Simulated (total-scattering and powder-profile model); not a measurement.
# A simulated diffractometer scan of PbS

PbS in the orthorhombic space group Cmcm, with a = 4.160 Å, b = 11.983 Å and c = 4.279 Å (computed by DFT). The scan is simulated, not measured: kinematic lines for Cu Kα₁ and Kα₂ radiation, an instrument's peak width, crystallites of 60 nm, a background and counting noise; each point is the mean of eight steps.

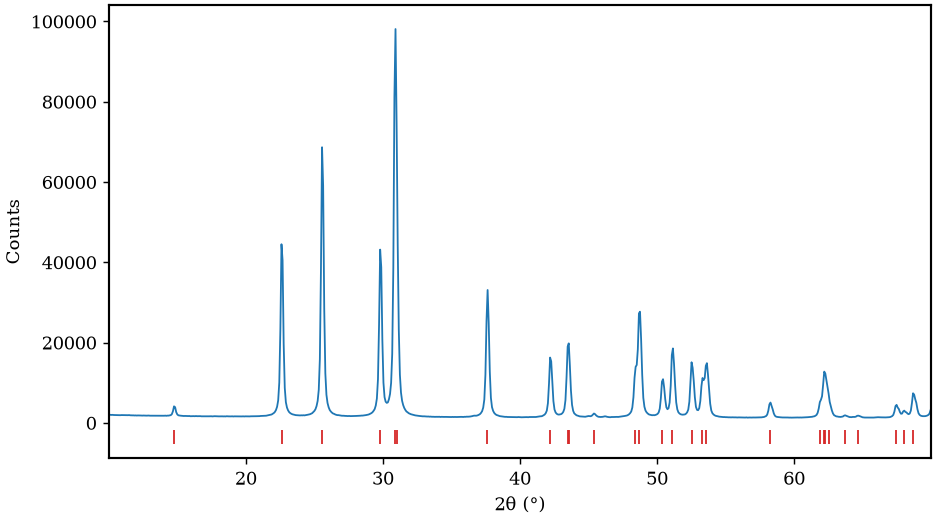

The ticks mark the lines that reach 0.4 % of the strongest. Of the 23 that reach 3 % of the strongest, 17 form maxima of their own and six merge with neighbours. The highest peak, at 30.90°, is (111) with d = 2.894 Å. Kα₂ sets a second peak of half the height beside each line, 0.19° higher for (261) at 68.7°, where a line is 0.22° wide.
